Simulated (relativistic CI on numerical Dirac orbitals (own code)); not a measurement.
**Ions of caesium: ground levels and radial parameters**

Each member is run with a single configuration, to see the trend of ground level, magnetic moment, spin-orbit coupling and shell size.

Method: Dirac-Coulomb-Breit CI, KLI orbitals optimised for each configuration, model QED (radiative potential, 1s self-energy scaled to tabulated hydrogen-like ionisation energies), valence Slater integrals scaled by 0.9. Code: relativistic CI on numerical Dirac orbitals (own code) version 3.

### 1 What is computed

| Quantity | Value |
| --- | --- |
| members | Cs [Xe] 6s, Cs²⁺ [Kr] 4d10 5s2 5p5, Cs³⁺ [Kr] 4d10 5s2 5p4, Cs⁴⁺ [Kr] 4d10 5s2 5p3, Cs⁵⁺ [Kr] 4d10 5s2 5p2, Cs⁶⁺ [Kr] 4d10 5s2 5p |
| Slater scale | 0.9 |

### 2 Cs, [Xe] 6s

Settings of the run:

```ini
atom Cs  Z=55  charge=0  electrons=55
nucleus A=133  rms_radius_fm=4.8041
hamiltonian dirac-coulomb  breit=on  qed=on  c_scale=1
orbitals kli  potential=per-configuration
slater_scale 0.9
correlation none
mixing on
configurations
  [Xe] 6s
end
```

The run is started by

```
python run_levels.py task.json out
```

One command runs all members of the session, one after another, from task.json.

Results of the run (chosen fields of its result record, rounded):

```text
status: converged
levels [i, E_cm, J2, conf, term, w_term, jj, w_jj, g]:
  - [0, 0, 1, "6s", "2S", 1, "6s", 1, 2.002]
n_levels_all: 1
total_energy [Ha]: -7776.5010845
configurations [conf, odd, states, E_av_cm, breit_Ha, qed_Ha, corr_Ha]:
  - ["6s", 0, 2, 0, 6.149, 4.098, "-"]
radial 6s [Ha, bohr]: {"<r^1>(6s)": 6.0123, "<r^2>(6s)": 41.265, "<r^4>(6s)": 2722.6}
```

Wall time 0.14 s (1 thread, shared host).

### 3 Cs²⁺, [Kr] 4d10 5s2 5p5

The settings differ from step 2 so:

```diff
@@ -1,2 +1,2 @@
-atom Cs  Z=55  charge=0  electrons=55
+atom Cs  Z=55  charge=2  electrons=53
 nucleus A=133  rms_radius_fm=4.8041
@@ -8,3 +8,3 @@
 configurations
-  [Xe] 6s
+  [Kr] 4d10 5s2 5p5
 end
```

Main fields:

```text
status: converged
levels [i, E_cm, J2, conf, term, w_term, jj, w_jj, g, tau_s]:
  - [0, 0, 3, "5p5", "2P*", 1, "5p3/2^3", 1, 1.334, "-"]
  - [1, 14103.541, 1, "5p5", "2P*", 1, "5p1/2 5p3/2^4", 1, 0.6656, 0.01974]
lines, the strongest and those to the lowest levels [upper, lower, type, S_au, A_per_s, branching]:
  - [1, 0, "M1", 1.326, 50.15, 0.9902]
n_levels_all: 2
total_energy [Ha]: -7775.5588067
configurations [conf, odd, states, E_av_cm, breit_Ha, qed_Ha, corr_Ha]:
  - ["5p5", 1, 6, 4701.18, 6.149, 4.098, "-"]
radial 5p5 [Ha, bohr]: {"<r^-3>(5p)": 30.113, "<r^1>(5p)": 2.0036, "<r^2>(5p)": 4.5353, "<r^4>(5p)": 31.203, "zeta(5p)": 0.042818}
```

Wall time 0.11 s (1 thread, shared host).

### 4 Cs³⁺, [Kr] 4d10 5s2 5p4

Settings of the run:

```ini
atom Cs  Z=55  charge=3  electrons=52
nucleus A=133  rms_radius_fm=4.8041
hamiltonian dirac-coulomb  breit=on  qed=on  c_scale=1
orbitals kli  potential=per-configuration
slater_scale 0.9
correlation none
mixing on
configurations
  [Kr] 4d10 5s2 5p4
end
```

Main fields:

```text
status: converged
levels [i, E_cm, J2, conf, term, w_term, jj, w_jj, g, tau_s]:
  - [0, 0, 4, "5p4", "3P", 0.8812, "5p3/2^2", 0.9321, 1.441, "-"]
  - [1, 10220.979, 0, "5p4", "3P", 0.7789, "5p3/2^2", 0.7983, "-", 8.105]
  - [2, 12832.976, 2, "5p4", "3P", 1, "5p1/2 5p3/2^3", 1, 1.501, 0.02376]
  - [3, 22349.591, 4, "5p4", "1D", 0.8812, "5p1/2 5p3/2^3", 0.9321, 1.06, 0.02011]
  - [4, 45476.399, 0, "5p4", "1S", 0.7789, "5p3/2^4", 0.7983, "-", 0.002299]
lines, the strongest and those to the lowest levels [upper, lower, type, S_au, A_per_s, branching]:
  - [2, 0, "M1", 2.193, 41.66, 0.9899]
  - [3, 0, "M1", 0.7795, 46.95, 0.9439]
  - [3, 0, "E2", 11.09, 1.386, 0.02786]
  - [3, 2, "M1", 0.2982, 1.386, 0.02787]
  - [4, 2, "M1", 0.4397, 412.6, 0.9486]
n_levels_all: 5
total_energy [Ha]: -7774.3808469
configurations [conf, odd, states, E_av_cm, breit_Ha, qed_Ha, corr_Ha]:
  - ["5p4", 0, 15, 13729.6, 6.148, 4.098, "-"]
radial 5p4 [Ha, bohr]: {"<r^-3>(5p)": 33.103, "<r^1>(5p)": 1.9334, "<r^2>(5p)": 4.2028, "<r^4>(5p)": 26.125, "F2(5p,5p)": 0.25281, "zeta(5p)": 0.046713}
```

It took 0.11 s on 1 thread, shared host.

### 5 Cs⁴⁺, [Kr] 4d10 5s2 5p3

Settings of the run:

```ini
atom Cs  Z=55  charge=4  electrons=51
nucleus A=133  rms_radius_fm=4.8041
hamiltonian dirac-coulomb  breit=on  qed=on  c_scale=1
orbitals kli  potential=per-configuration
slater_scale 0.9
correlation none
mixing on
configurations
  [Kr] 4d10 5s2 5p3
end
```

Main fields:

```text
status: converged
levels [i, E_cm, J2, conf, term, w_term, jj, w_jj, g, tau_s]:
  - [0, 0, 3, "5p3", "4S*", 0.8363, "5p3/2", 0.615, 1.871, "-"]
  - [1, 17247.326, 3, "5p3", "2D*", 0.7399, "5p1/2 5p3/2^2", 0.6737, 1.013, 0.02283]
  - [2, 22887.937, 5, "5p3", "2D*", 1, "5p1/2 5p3/2^2", 1, 1.2, 0.145]
  - [3, 35138.714, 1, "5p3", "2P*", 1, "5p1/2 5p3/2^2", 1, 0.6655, 0.008499]
  - [4, 45322.581, 3, "5p3", "2P*", 0.7234, "5p3/2^3", 0.9205, 1.251, 0.003373]
lines, the strongest and those to the lowest levels [upper, lower, type, S_au, A_per_s, branching]:
  - [1, 0, "M1", 1.262, 43.65, 0.9968]
  - [3, 0, "M1", 0.1679, 98.26, 0.8351]
  - [3, 1, "M1", 0.1988, 15.36, 0.1305]
  - [4, 0, "M1", 0.128, 80.37, 0.2711]
  - [4, 1, "M1", 1.07, 159.7, 0.5385]
n_levels_all: 5
total_energy [Ha]: -7772.7975091
configurations [conf, odd, states, E_av_cm, breit_Ha, qed_Ha, corr_Ha]:
  - ["5p3", 1, 20, 22894.2, 6.147, 4.099, "-"]
radial 5p3 [Ha, bohr]: {"<r^-3>(5p)": 36.181, "<r^1>(5p)": 1.8721, "<r^2>(5p)": 3.9275, "<r^4>(5p)": 22.393, "F2(5p,5p)": 0.26181, "zeta(5p)": 0.050707}
```

It took 0.11 s on 1 thread, shared host.

### 6 Cs⁵⁺, [Kr] 4d10 5s2 5p2

Settings of the run:

```ini
atom Cs  Z=55  charge=5  electrons=50
nucleus A=133  rms_radius_fm=4.8041
hamiltonian dirac-coulomb  breit=on  qed=on  c_scale=1
orbitals kli  potential=per-configuration
slater_scale 0.9
correlation none
mixing on
configurations
  [Kr] 4d10 5s2 5p2
end
```

Main fields:

```text
status: converged
levels [i, E_cm, J2, conf, term, w_term, jj, w_jj, g, tau_s]:
  - [0, 0, 0, "5p2", "3P", 0.8963, "5p1/2^2", 0.9195, "-", "-"]
  - [1, 11733.388, 2, "5p2", "3P", 1, "5p1/2 5p3/2", 1, 1.501, 0.03862]
  - [2, 18030.951, 4, "5p2", "3P", 0.6828, "5p1/2 5p3/2", 0.8778, 1.341, 0.3849]
  - [3, 36375.519, 4, "5p2", "1D", 0.6828, "5p3/2^2", 0.8778, 1.159, 0.008403]
  - [4, 55518.032, 0, "5p2", "1S", 0.8963, "5p3/2^2", 0.9195, "-", 0.002004]
lines, the strongest and those to the lowest levels [upper, lower, type, S_au, A_per_s, branching]:
  - [1, 0, "M1", 1.783, 25.89, 1]
  - [3, 1, "M1", 0.7869, 63.52, 0.5338]
  - [3, 2, "M1", 1.618, 53.87, 0.4527]
  - [4, 1, "M1", 0.2062, 466.9, 0.9358]
  - [4, 2, "E2", 3.273, 27.14, 0.05439]
n_levels_all: 5
total_energy [Ha]: -7770.7509883
configurations [conf, odd, states, E_av_cm, breit_Ha, qed_Ha, corr_Ha]:
  - ["5p2", 0, 15, 24183.4, 6.146, 4.099, "-"]
radial 5p2 [Ha, bohr]: {"<r^-3>(5p)": 39.349, "<r^1>(5p)": 1.8175, "<r^2>(5p)": 3.6936, "<r^4>(5p)": 19.528, "F2(5p,5p)": 0.27004, "zeta(5p)": 0.054789}
```

Wall time 0.11 s (1 thread, shared host).

### 7 Cs⁶⁺, [Kr] 4d10 5s2 5p

Settings of the run:

```ini
atom Cs  Z=55  charge=6  electrons=49
nucleus A=133  rms_radius_fm=4.8041
hamiltonian dirac-coulomb  breit=on  qed=on  c_scale=1
orbitals kli  potential=per-configuration
slater_scale 0.9
correlation none
mixing on
configurations
  [Kr] 4d10 5s2 5p
end
```

Main fields:

```text
status: converged
levels [i, E_cm, J2, conf, term, w_term, jj, w_jj, g, tau_s]:
  - [0, 0, 1, "5p", "2P*", 1, "5p1/2", 1, 0.6655, "-"]
  - [1, 19438.637, 3, "5p", "2P*", 1, "5p3/2", 1, 1.334, 0.01506]
lines, the strongest and those to the lowest levels [upper, lower, type, S_au, A_per_s, branching]:
  - [1, 0, "M1", 1.326, 65.68, 0.9889]
n_levels_all: 2
total_energy [Ha]: -7768.2005757
configurations [conf, odd, states, E_av_cm, breit_Ha, qed_Ha, corr_Ha]:
  - ["5p", 1, 6, 12959.1, 6.144, 4.099, "-"]
radial 5p [Ha, bohr]: {"<r^-3>(5p)": 42.605, "<r^1>(5p)": 1.7684, "<r^2>(5p)": 3.4918, "<r^4>(5p)": 17.268, "zeta(5p)": 0.05895}
```

Wall time 0.098 s (1 thread, shared host).

### 8 All members side by side

| ion | open shell | lowest level | LS (%) | g | moment (μB) | ζ (cm⁻¹) | F² (cm⁻¹) | <r> (bohr) |
| --- | --- | --- | --- | --- | --- | --- | --- | --- |
| Cs | 6s | 2S1/2 | 100 | 2.002 | 1.73 | - | - | 6.01 |
| Cs²⁺ | 5p | 2P°3/2 | 100 | 1.334 | 2.58 | 9397 | - | 2.00 |
| Cs³⁺ | 5p | 3P2 | 88 | 1.441 | 3.53 | 10250 | 55485 | 1.93 |
| Cs⁴⁺ | 5p | 4S°3/2 | 84 | 1.871 | 3.62 | 11130 | 57461 | 1.87 |
| Cs⁵⁺ | 5p | 3P0 | 90 | - | 0.00 | 12020 | 59267 | 1.82 |
| Cs⁶⁺ | 5p | 2P°1/2 | 100 | 0.665 | 0.58 | 12940 | - | 1.77 |

ζ, F² and <r> are unscaled and averaged over j; the moment is g√(J(J+1)) of the lowest level.

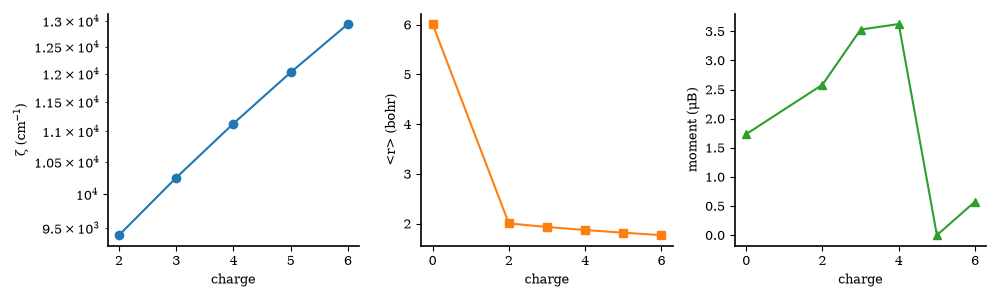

Spin-orbit parameter, mean radius of the open shell and free-ion moment.

### 9 Outcome

| quantity | value |
| --- | --- |
| lowest levels | Cs 2S1/2, Cs²⁺ 2P°3/2, Cs³⁺ 3P2, Cs⁴⁺ 4S°3/2, Cs⁵⁺ 3P0, Cs⁶⁺ 2P°1/2 |
| largest moment | 3.62 μB (Cs⁴⁺) |
| <r>, first and last | 6s 6.01, 5p 1.77 bohr |

The open shell changes along the series (6s, 5p), so ζ and <r> compare only within one shell. The largest moment belongs to Cs⁴⁺. All lowest levels keep an LS purity of 70 % or more.
